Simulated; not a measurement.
# Atomic motion in the optical modes of RbMnF₃

RbMnF₃ in the cubic space group Pm3̄m. Drawn are two of the zone-centre modes. The arrows give direction and relative size of each atom's displacement. Modes computed with PBEsol+U by linear response (a plane-wave cutoff of 420 eV and 8 × 8 × 8 k-points), at the computed lattice constants.

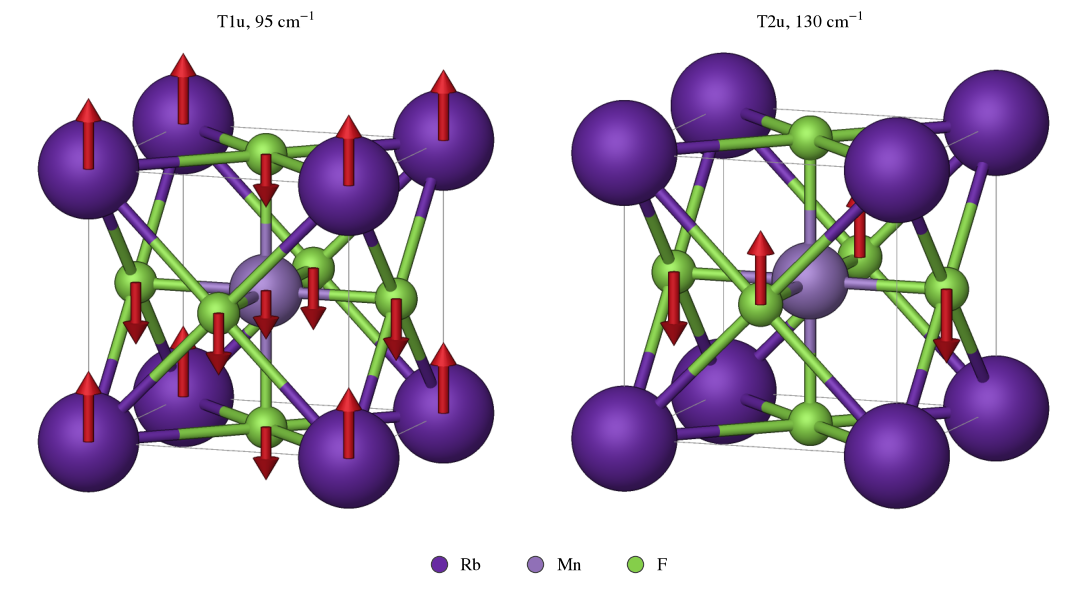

The T1u mode at 95 cm⁻¹ is threefold, so the motion can also point elsewhere; in it Rb has 56 % of the kinetic energy. It absorbs infrared light. The T2u mode at 130 cm⁻¹ is threefold, so the motion can also point elsewhere; in it only F atoms move. It absorbs no infrared light. The electric field that a polar vibration sets up near the zone centre splits off a longitudinal mode at a higher frequency, which isn't drawn here.

The run is spin-polarised and ferromagnetic; other magnetic orders weren't compared here.

The run (DFPT phonons, PBEsol+U, spin-polarised, RbMnF3, 5 atoms, k-mesh 8×8×8, cutoff 420 eV) took 7.3 min on 4 threads of Arm Neoverse N1, shared host.
